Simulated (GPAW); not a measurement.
**Angle-resolved view of monolayer Bi2Se3**

Wanted: the bands by layer, the work function or ionisation potential, and valence spectra of monolayer Bi2Se3. Spin–orbit coupling is left out of the bands unless a step names it.

Program: GPAW 26.7.0. Level of theory: DFT, PBEsol, PAW datasets of GPAW, plane waves, scalar-relativistic. Results are calculated unless marked as measured.

## (1) The starting structure

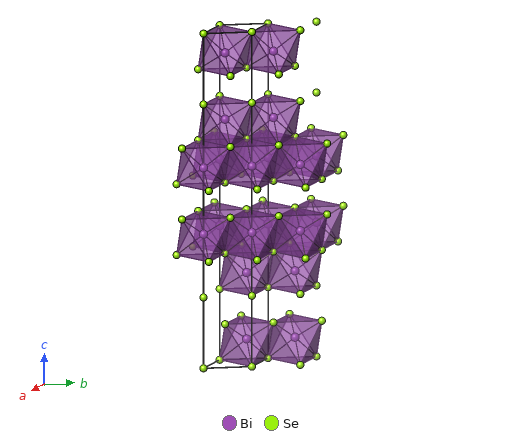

The cell as given, slightly off an axis (bismuth purple, selenium green). 1×2×1 cells are drawn. This picture shows the conventional cell, with its axes. Bonds to atoms that aren't drawn are left out. Some periodic images of atoms are drawn too.

Coordinates:

```cif
data_structure
_symmetry_space_group_name_H-M 'R-3m:H'
_symmetry_Int_Tables_number 166
_cell_length_a 4.1430
_cell_length_b 4.1430
_cell_length_c 28.6360
_cell_angle_alpha 90.000
_cell_angle_beta 90.000
_cell_angle_gamma 120.000
_cell_volume 425.67
loop_
_atom_site_label
_atom_site_type_symbol
_atom_site_symmetry_multiplicity
_atom_site_Wyckoff_symbol
_atom_site_fract_x
_atom_site_fract_y
_atom_site_fract_z
_atom_site_occupancy
Bi1 Bi 6 c 0.66667 0.33333 0.93253 1
Se1 Se 6 c 0.00000 0.00000 0.78830 1
Se2 Se 3 a 0.00000 0.00000 0.00000 1
```

## (2) The crystal that the slab is cut from

The crystal itself, as given and without relaxation, is the reference for what the surface changes.

run.py

```python
import json
import numpy as np
from ase import Atoms
from ase.parallel import paropen
from gpaw import GPAW, PW, FermiDirac, Mixer, MixerDif, setup_paths

setup_paths.insert(0, '.')
atoms = Atoms(['Bi', 'Bi', 'Se', 'Se', 'Se'],
              cell=[[2.0715, 1.195981, 9.545333], [-2.0715, 1.195981, 9.545333], [0.0, -2.391962, 9.545333]],
              scaled_positions=[[0.5992, 0.5992, 0.5992], [0.4008, 0.4008, 0.4008], [0.7883, 0.7883, 0.7883], [0.2117, 0.2117, 0.2117], [0.0, 0.0, 0.0]],
              pbc=(True, True, True))
params = dict(mode=PW(420),
              xc='PBEsol',
              kpts={'size': (8, 8, 8), 'gamma': True},
              occupations=FermiDirac(0.02),
              nbands=-12,
              maxiter=200,
              txt='gs.txt')
atoms.calc = calc = GPAW(**params)
atoms.get_potential_energy()
ef = calc.get_fermi_level()
nk, ns = len(calc.get_ibz_k_points()), calc.get_number_of_spins()
out = dict(free=atoms.get_potential_energy(force_consistent=True), ef=ef, nel=calc.get_number_of_electrons(), cell=atoms.cell[:], frac=atoms.get_scaled_positions(wrap=False),
           eig=[[calc.get_eigenvalues(k, s) for k in range(nk)] for s in range(ns)], forces=atoms.get_forces(apply_constraint=False))
out['site_potential'] = calc.get_atomic_electrostatic_potentials()
dense = calc.fixed_density(kpts={'size': (10, 10, 10), 'gamma': True}, txt='dos.txt')
out['eig_dense'] = [[dense.get_eigenvalues(k, s) for k in range(len(dense.get_ibz_k_points()))] for s in range(ns)]
dos = dense.dos(shift_fermi_level=False)
e = ef + np.arange(-30, 12, 0.05)
out['e'], out['dos'] = e - ef, dos.raw_dos(e, width=0.1)
with paropen('out.json', 'w') as f:
    json.dump(out, f, default=lambda a: a.tolist())
```

The run is started by

```sh
> gpaw-setup -f PBEsol Bi > setup.log
> gpaw-setup -f PBEsol Se > setup.log
> OMP_NUM_THREADS=1 mpirun -n 4 gpaw python run.py > run.log
```

The log of the run:

```text
__  _  _
 | _ |_)|_||  |
 |__||  | ||/\| - 26.7.0

units:  Angstrom and eV
cores:  4
OpenMP: True

Versions:

Paths:

Git-hashes:

OMP_NUM_THREADS: 1

Environment variables:
  GPAW_CPUPY:          False
  GPAW_DEBUG:          False
  GPAW_MPI_BACKEND:    cgpaw
  GPAW_MPI_OPTIONS:    None
  GPAW_NO_C_EXTENSION: False
  GPAW_NO_GPU_MPI:     False
  GPAW_TRACE:          False
  GPAW_USE_GPUS:       False

Input parameters:
  mode=PW(ecut=420.0),
  kpts=MonkhorstPack(size=(8, 8, 8), gamma=True),
  maxiter=200,
  nbands=-12,
  occupations=Occupations(name='fermi-dirac', width=0.02, fixmagmom=False),
  xc=XC(name='PBEsol')

Diagonalizing LCAO Hamiltonian
Converting LCAO to pw mode

       Se

       Bi

       Bi

       Se

       Se

Atoms  # Å, Bohr magnetons
|   | symbol |         x |         y |         z |    initial magnetic moments |
|---|--------|-----------|-----------|-----------|-----------------------------|
| 0 |     Bi | -0.000000 |  0.000000 | 17.158691 | ( 0.0000,  0.0000,  0.0000) |
| 1 |     Bi | -0.000000 |  0.000000 | 11.477308 | ( 0.0000,  0.0000,  0.0000) |
| 2 |     Se | -0.000000 | -0.000000 | 22.573758 | ( 0.0000,  0.0000,  0.0000) |
| 3 |     Se | -0.000000 | -0.000000 |  6.062241 | ( 0.0000,  0.0000,  0.0000) |
| 4 |     Se |  0.000000 |  0.000000 |  0.000000 | ( 0.0000,  0.0000,  0.0000) |

Unit cell  # Å
| periodic |         x |         y |        z |  lengths |    angles |
|----------|-----------|-----------|----------|----------|-----------|
|      yes |  2.071500 |  1.195981 | 9.545333 | 9.840471 | 24.304273 |
|      yes | -2.071500 |  1.195981 | 9.545333 | 9.840471 | 24.304273 |
|      yes |  0.000000 | -2.391962 | 9.545333 | 9.840471 | 24.304274 |

Number of symmetries: 4
Symmetry operations  # r_c * U_cc + t_c -> r_c
|   | kind |            matrix            |
|---|------|------------------------------|
| 0 |  E   |  1, 0, 0,  0, 1, 0,  0, 0, 1 |
| 1 |  σ   |  0, 1, 0,  1, 0, 0,  0, 0, 1 |
| 2 |  C2  |  0,-1, 0, -1, 0, 0,  0, 0,-1 |
| 3 |  i   | -1, 0, 0,  0,-1, 0,  0, 0,-1 |

BZ-sampling:
  Number of BZ points: 512
  Number of IBZ points: 150

  Monkhorst-Pack size: [8, 8, 8]
  Monkhorst-Pack shift: [0.0625, 0.0625, 0.0625]

K-points  # in reciprocal-cell coordinates
|     |                                coordinates |     weight |
|-----|--------------------------------------------|------------|
|   0 | (  0.00000000,   0.00000000,   0.00000000) | 0.00195312 |
|   1 | (  0.00000000,   0.00000000,   0.12500000) | 0.00390625 |
|   2 | (  0.00000000,   0.00000000,   0.25000000) | 0.00390625 |
[...]
|   9 | (  0.12500000,  -0.12500000,   0.50000000) | 0.00390625 |
| ... |                                            |            |
[...]
|   4s |  2.000 |     -17.281 |    0.847 |
    |   4p |  4.000 |      -6.511 |    1.005 |
    |    s |        |       9.930 |    0.847 |
    |    p |        |      20.700 |    1.005 |
    |    d |        |       0.000 |    0.847 |

    Using partial waves for Se as LCAO basis

Reference energy: -1367562.787271  # eV

eigensolver:
  PPCG
  Converge bands: occupied
  niter=2

density mixing:
  MSR1-Mixer
  Pratt-step length: 0.05
  Maximum mixing coefficient: 0.75
  Old densities: 10
  SVD Regularization: 0.005
  Good broyden scale: 1.0
  Trust region scale: 1.0
  Backstep threshold: 4.0
  History deletion threshold: 6.0
  Fourier metric: weight=20.0, sigma=0.015

occupation numbers:
  Fermi-Dirac:
    width: 0.0200  # eV

poisson solver:
  ecut: 3360.0  # eV

xc functional:
  name: PBEsol with 2 nearest neighbor stencil

Initialization done in: 18.553 s

convergence criteria:
- Maximum [total energy] change in last 3 cyles: 0.0005 eV / valence electron
- Maximum integral of absolute [dens]ity change: 0.0001 electrons / valence electron
- Maximum integral of absolute [eigenst]ate change: 4e-08 eV^2 / valence electron
maximum number of iterations: 200

SCF iterations
|iter     |     time |      energy | eigst |  dens |
|---------|----------|-------------|-------|-------|
|iter:   1|       0s |  -24.136381 | -0.19 |       |
|iter:   2|      42s |  -23.984535 | -2.19 | -1.19 |
|iter:   3|      76s |  -23.634116 | -2.33 | -1.26 |
|iter:   4|     111s |  -23.521383 | -3.08 | -1.58 |
|iter:   5|     144s |  -23.514943 | -3.83 | -1.94 |
|iter:   6|     177s |  -23.514309c| -4.31 | -2.28 |
|iter:   7|     216s |  -23.514382c| -5.47 | -3.36 |
|iter:   8|     255s |  -23.514410c| -5.92 | -3.83 |
|iter:   9|     288s |  -23.514411c| -6.85 | -4.42c|
|iter:  10|     301s |  -23.514411c| -7.72c| -4.98c|

Converged in 10 steps
SCF loop duration: 337.290 s (33.729 s/step)
Energy contributions relative to reference atoms: (reference = -1367562.787271)

Energy contributions:
  Kinetic:          54.275393
  Coulomb:         -52.327973
  Zero:             -3.131200
  External:          0.000000
  Xc:              -22.330615
  Entropy:          -0.000033
  Spinorbit:         0.000000
  ----------------------------
  Free energy:     -23.514428
  Extrapolated:    -23.514411

dipole moment: (0.000000, 0.000000, -105.510144)  # |e|*Ang

Fermi level: 5.820
Eigenvalues  # (at kpt = [0.000, 0.000, 0.000])
| band index |      eig [eV] | occ [0-2] |
|------------|---------------|-----------|
|          0 |       -17.479 |     2.000 |
|        ... |               |           |
|         16 |         3.625 |     2.000 |
|         17 |         3.862 |     2.000 |
[...]
|         31 |        12.680 |     0.000 |
|        ... |               |           |
|         35 |        13.451 |     0.000 |

Gap: 0.115 eV
Transition (v -> c):
  (s=0, k=0, n=23, [0.00, 0.00, 0.00]) -> (s=0, k=0, n=24, [0.00, 0.00, 0.00])
No difference between direct/indirect transitions

Forces  # eV/Ang
|       x |        y |        z |
|---------|----------|----------|
| 0.00000 |  0.00001 |  0.16549 |  # Bi   0
| 0.00000 | -0.00001 | -0.16549 |  # Bi   1
| 0.00000 | -0.00011 |  0.06545 |  # Se   2
| 0.00000 |  0.00011 | -0.06545 |  # Se   3
| 0.00000 |  0.00000 |  0.00000 |  # Se   4

Force computation time: 0.885  # s
```

Run time: 12 min. Hardware: 4 MPI ranks of AMD EPYC 7R43, shared host.

The run was cut off at its time limit.

[end of part 1 of 3]

[Logs are printed without paths, hosts, clocks, repeated set-up lines and the standing remarks that a program may print on its own settings, such as how far it seeks lower states.]

[Hosts, paths, dates, database ids (printed as entryN), source tags and the programs' standing remarks are cut or masked in the printed files.]

[Maps of the electrostatic potential energy from the unnamed code leave out the sawtooth potential of an applied field or a dipole correction, so their vacuum need not be flat; work functions include it.]
